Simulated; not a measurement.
**CN (doublet): correlated methods under varied settings at distance N1–C2 = 1.040 Å**

Aim: run CN (doublet) at one geometry under a spread of methods and options, and see what each costs and gives.

Computed with an electronic-structure code, Gaussian basis. Level: the settings change from run to run.

27 further runs of the same task are left out: 7 for a known fault of the program, 17 that didn't finish, 3 set aside as unsound or not needed.

## (1) The geometry

The geometry derives from a PBE0/def2-TZVP stationary point (not a proven minimum). One bond is set to the value named and the two fragments are kept rigid.

2 atoms, charge 0, spin multiplicity 2.

Atoms are counted from 1 here; the program's logs count them from 0.

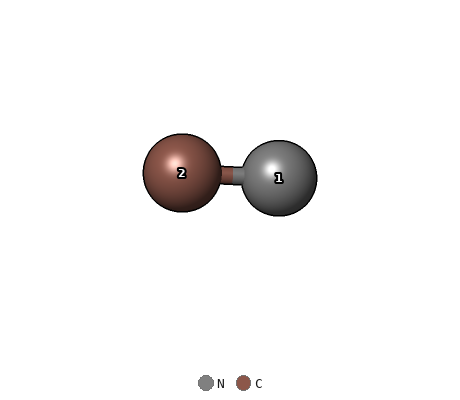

The geometry (nitrogen grey, carbon brown); atoms are numbered from 1 in the order of the file.

## (2) CCSDT(Q)/B on UHF/6-31G

Contents of in.yaml:

```yaml
crystal:
  periodic: [false, false, false]
  atoms:
    - {symbol: N, position_ang: [0.000000, 0.000000, 0.000000]}
    - {symbol: C, position_ang: [0.000000, 0.000000, 1.040000]}
basis:
  gaussian: {orbitals: 6-31G}
magnetization: {spin_polarized: true, initial_magnetization: 1}
hamiltonian: {pseudopotentials: {relativity: none}}
correlation: {method: ccsdt_q_b, electrons: outside_noble_gas}
```

Started as:

```console
dft run in.yaml --threads 1 --pin off --events-out ev --progress --plain --max-ram 2393MiB
```

Output, cut to the lines that bear on the results:

```text
Functional definition: HF
  name "HF"
  cite "Fock, Z. Phys. 61, 126 (1930) doi:10.1007/BF01340294"
  parent pbe
[...]
406 factors; integrals over basis functions are off by at most 3.5e-8 eV
[...]
mean field -2506.49464829 eV, -92.1119793617 hartree, gradient 2.0e-6 eV, S^2 0.890421; 5 other end points of the search recorded, 0 dependent functions left out
determinant -2506.49464829 eV, -92.1119793617 hartree, with singles and doubles -2511.29051551 eV, -92.2882242312 hartree
determinant -2504.42112096 eV, -92.0357786376 hartree, with singles and doubles -2508.44938429 eV, -92.1838145844 hartree
2 core orbitals not correlated: weight in the atoms' cores, before any rotation towards them, 1.000 or more for the frozen orbitals, at most 0.000 for the correlated occupied ones
reference -2506.49464829 eV, -92.1119793617 hartree; 5, 4 occupied and 11, 12 virtual orbitals, 406 factors
second order -4.29498211 eV of doubles, -0.00000000 eV of singles
cycle   1  -4.29287162 eV  change    2.1e-3 eV  update   8.6e-2
[...]
cycle  18  -4.97079279 eV  change    1.8e-7 eV  update   2.9e-7
perturbative correction -0.02645955 eV, -0.0009723706 hartree
Total energy: -2511.49190063 eV, -92.2956249979 hartree
```

Run time: 3.8 s. Hardware: 1 thread of Arm Neoverse V1, shared host.

From the report: ⟨S²⟩ of the determinant 0.890 (pure doublet: 0.75); correlation -4.9973 eV; T1 0.060; largest double amplitude 0.09.

## (3) HF/6-31++G**

Contents of in.yaml:

```yaml
crystal:
  periodic: [false, false, false]
  atoms:
    - {symbol: N, position_ang: [0.000000, 0.000000, 0.000000]}
    - {symbol: C, position_ang: [0.000000, 0.000000, 1.040000]}
basis:
  gaussian: {orbitals: "6-31++G**", point_charges: [{charge: -1.00, position_ang: [4.412, -0.300, 0.689]}]}
magnetization: {spin_polarized: true, initial_magnetization: 1}
hamiltonian: {xc: hf, pseudopotentials: {relativity: scalar}}
scf: {lower_state_search: light}
output: {orbitals: {seedname: orbitals}}
```

Same command.

Output:

```text
Functional definition: HF
  name "HF"
  cite "Fock, Z. Phys. 61, 126 (1930) doi:10.1007/BF01340294"
  parent pbe
  exchange = exact_x
  correlation = 0
343 factors; integrals over basis functions are off by at most 5.1e-4 eV
mean field evaluation 1: about -2507.0305 eV, gradient 1.9e1 eV
mean field evaluation 2: about -2507.0331 eV, gradient 1.9e1 eV
mean field evaluation 4: about -2508.6482 eV, gradient 3.4e0 eV
mean field evaluation 8: about -2509.1637 eV, gradient 1.7e0 eV
mean field evaluation 16: about -2509.2513 eV, gradient 2.0e-5 eV
mean field evaluation 32: about -2507.6825 eV, gradient 2.3e-1 eV
mean field -2509.25129446 eV, -92.2132842399 hartree, gradient 2.0e-5 eV, S^2 0.844015; 0 other end points of the search recorded, 0 dependent functions left out
reference -2509.25129446 eV, -92.2132842399 hartree; 7, 6 occupied and 31, 32 virtual orbitals, 343 factors
Total energy: -2509.25129446 eV, -92.2132842399 hartree
Relativity: scalar
```

Run time: 0.3 s. Hardware: 1 thread of Arm Neoverse V1, shared host.

From the report: ⟨S²⟩ of the determinant 0.844 (pure doublet: 0.75).

## (4) CCSDT(Q) on UHF/6-31G*

Contents of in.yaml:

```yaml
crystal:
  periodic: [false, false, false]
  atoms:
    - {symbol: N, position_ang: [0.000000, 0.000000, 0.000000]}
    - {symbol: C, position_ang: [0.000000, 0.000000, 1.040000]}
basis:
  gaussian: {orbitals: "6-31G*", fitting: {mean_field: def2-universal-jkfit}}
magnetization: {spin_polarized: true, initial_magnetization: 1}
correlation: {method: ccsdt_q, electrons: outside_noble_gas}
scf: {omitted_lower_state_checks: [cluster_reference]}
```

Same command.

Output, cut to the lines that bear on the results:

```text
Functional definition: HF
  name "HF"
  cite "Fock, Z. Phys. 61, 126 (1930) doi:10.1007/BF01340294"
  parent pbe
[...]
152 factors; integrals over basis functions are off by at most 1.1e-1 eV
[...]
mean field -2507.97629613 eV, -92.1664289155 hartree, gradient 2.2e-6 eV, S^2 0.845107; 5 other end points of the search recorded, 0 dependent functions left out
2 core orbitals not correlated: weight in the atoms' cores, before any rotation towards them, 1.000 or more for the frozen orbitals, at most 0.000 for the correlated occupied ones
reference -2507.97629613 eV, -92.1664289155 hartree; 5, 4 occupied and 23, 24 virtual orbitals, 152 factors
second order -6.23731096 eV of doubles, -0.00000000 eV of singles
cycle   1  -6.34257305 eV  change   -1.1e-1 eV  update   8.7e-2
[...]
cycle  19  -7.11065914 eV  change    2.0e-7 eV  update   2.0e-7
perturbative correction -0.02892616 eV, -0.0010630167 hartree
Total energy: -2515.11588143 eV, -92.4288038357 hartree
Checks for a lower state left out: cluster_reference
```

Wall time 6 s (1 thread of Arm Neoverse V1, shared host).

From the report: ⟨S²⟩ of the determinant 0.845 (pure doublet: 0.75); correlation -7.1396 eV; T1 0.060; largest double amplitude 0.09.

## (5) CCSDT on UHF/cc-pVDZ

Contents of in.yaml:

```yaml
crystal:
  periodic: [false, false, false]
  atoms:
    - {symbol: N, position_ang: [0.000000, 0.000000, 0.000000]}
    - {symbol: C, position_ang: [0.000000, 0.000000, 1.040000]}
basis:
  gaussian: {orbitals: cc-pVDZ}
magnetization: {spin_polarized: true, initial_magnetization: 1}
correlation: {method: ccsdt, electrons: valence}
scf: {lower_state_search: full}
output: {forces: true}
```

The command is unchanged.

Output, cut to the lines that bear on the results:

```text
Functional definition: HF
  name "HF"
  cite "Fock, Z. Phys. 61, 126 (1930) doi:10.1007/BF01340294"
  parent pbe
[...]
489 factors; integrals over basis functions are off by at most 2.1e-7 eV
[...]
mean field -2508.18664737 eV, -92.1741591809 hartree, gradient 1.3e-6 eV, S^2 0.842244; 8 other end points of the search recorded, 0 dependent functions left out
determinant -2508.18664737 eV, -92.1741591809 hartree, with singles and doubles -2514.84483388 eV, -92.4188430219 hartree
determinant -2506.57126969 eV, -92.1147951460 hartree, with singles and doubles -2512.63954178 eV, -92.3378000321 hartree
2 core orbitals not correlated: weight in the atoms' cores, before any rotation towards them, 1.000 or more for the frozen orbitals, at most 0.000 for the correlated occupied ones
reference -2508.18664737 eV, -92.1741591809 hartree; 5, 4 occupied and 21, 22 virtual orbitals, 489 factors
second order -6.09219773 eV of doubles, -0.00000000 eV of singles
cycle   1  -6.21147120 eV  change   -1.2e-1 eV  update   8.7e-2
[...]
cycle  19  -6.96525718 eV  change   -1.5e-7 eV  update   1.4e-7
[...]
Total energy: -2515.15190455 eV, -92.4301276612 hartree
Atom 0 at     0.000000     0.000000     0.000000 Å, force    -0.000000    -0.000000   -26.143474 eV/Å
Atom 1 at     0.000000     0.000000     1.040000 Å, force     0.000000    -0.000000    26.143474 eV/Å
Dipole moment:     0.000000    -0.000000     0.302700 e Å
```

Wall time 19 s (1 thread of Arm Neoverse V1, shared host); peak memory 0.28 GiB.

From the report: ⟨S²⟩ of the determinant 0.842 (pure doublet: 0.75); correlation -6.9653 eV; T1 0.060; largest double amplitude 0.08.

## (6) CCSDT on UHF/6-31G*

Contents of in.yaml:

```yaml
crystal:
  periodic: [false, false, false]
  atoms:
    - {symbol: N, position_ang: [0.000000, 0.000000, 0.000000]}
    - {symbol: C, position_ang: [0.000000, 0.000000, 1.040000]}
basis:
  gaussian: {orbitals: "6-31G*"}
magnetization: {spin_polarized: true, initial_magnetization: 1}
hamiltonian: {pseudopotentials: {relativity: none}}
correlation: {method: ccsdt, electrons: all}
output: {forces: true}
```

Same command.

Output, cut to the lines that bear on the results:

```text
Functional definition: HF
  name "HF"
  cite "Fock, Z. Phys. 61, 126 (1930) doi:10.1007/BF01340294"
  parent pbe
[...]
492 factors; integrals over basis functions are off by at most 1.6e-7 eV
[...]
mean field -2507.97864430 eV, -92.1665152089 hartree, gradient 1.1e-6 eV, S^2 0.845055; 5 other end points of the search recorded, 0 dependent functions left out
determinant -2507.97864430 eV, -92.1665152089 hartree, with singles and doubles -2514.98462373 eV, -92.4239802043 hartree
determinant -2506.33943084 eV, -92.1062752254 hartree, with singles and doubles -2512.74519522 eV, -92.3416827246 hartree
reference -2507.97864430 eV, -92.1665152089 hartree; 7, 6 occupied and 23, 24 virtual orbitals, 492 factors
second order -6.45925196 eV of doubles, -0.00000000 eV of singles
cycle   1  -6.55504564 eV  change   -9.6e-2 eV  update   8.7e-2
[...]
cycle  19  -7.32436582 eV  change    2.3e-7 eV  update   2.1e-7
[...]
Total energy: -2515.30301012 eV, -92.4356806881 hartree
Atom 0 at     0.000000     0.000000     0.000000 Å, force     0.000000     0.000000   -25.470767 eV/Å
Atom 1 at     0.000000     0.000000     1.040000 Å, force     0.000000     0.000000    25.470767 eV/Å
Dipole moment:     0.000000     0.000000     0.324300 e Å
```

Wall time 69 s (1 thread of Arm Neoverse V1, shared host); peak memory 0.81 GiB.

From the report: ⟨S²⟩ of the determinant 0.845 (pure doublet: 0.75); correlation -7.3244 eV; T1 0.050; largest double amplitude 0.09.

## (7) The runs in one table

```csv
level,correlated,functions,energy (eV),time
CCSDT(Q)/B on UHF/6-31G,outside noble gas,18,-2511.4919,3.8 s
"HF/6-31++G** (beside a point charge, relativity set)",,38,-2509.2513,0.3 s
CCSDT(Q) on UHF/6-31G*,outside noble gas,30,-2515.1159,6 s
CCSDT on UHF/cc-pVDZ,valence,28,-2515.1519,19 s
CCSDT on UHF/6-31G*,all,30,-2515.3030,69 s
```

## (8) Summary of results

| quantity | value |
| --- | --- |
| runs | 5 |
| quickest | HF/6-31++G** (beside a point charge, relativity set), 0.3 s |
| slowest | CCSDT on UHF/6-31G*, 69 s |

What this shows: Total energies in different bases, with other cores or another treatment of relativity can't be set against each other. CCSDT on UHF/6-31G* took 230 times as long as HF/6-31++G** (beside a point charge, relativity set); the jobs differ in more than the method.
